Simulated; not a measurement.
# YMn₂: which moments are parallel?

YMn₂ in the cubic space group Fd3̄m. Collinear spins, PBEsol. Red arrows stand for moments up, blue ones for moments down; the arrows' direction in space is only a way to draw them. Other atoms are drawn small. Thin lines mark a cell that repeats in the calculation.

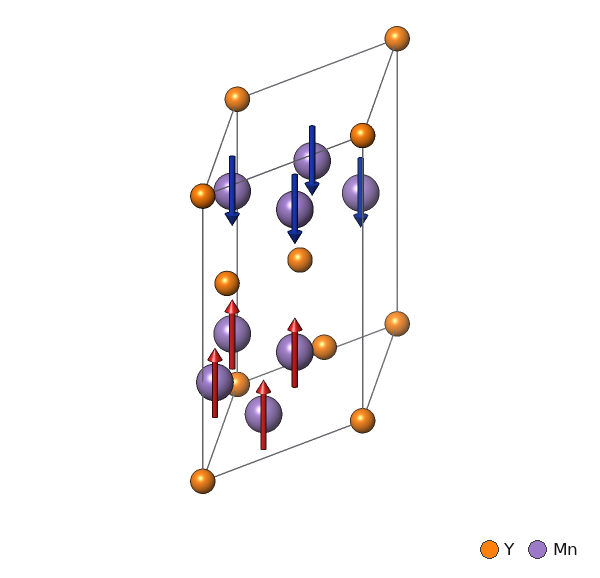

The Mn atoms carry 2.56 to 2.64 μB each, as the program attributes them to the atoms. Weaker moments, up to 0.20 μB on Y, have no arrow. Counted once each, as many moments point up as down, so the order is antiferromagnetic. One run doesn't tell whether another order has a lower energy.

The run (SCF, PBEsol, spin-polarised, YMn2, 12 atoms, k-mesh 8×8×4, cutoff 420 eV) took 83 s on 4 threads of Arm Neoverse V1, shared host.
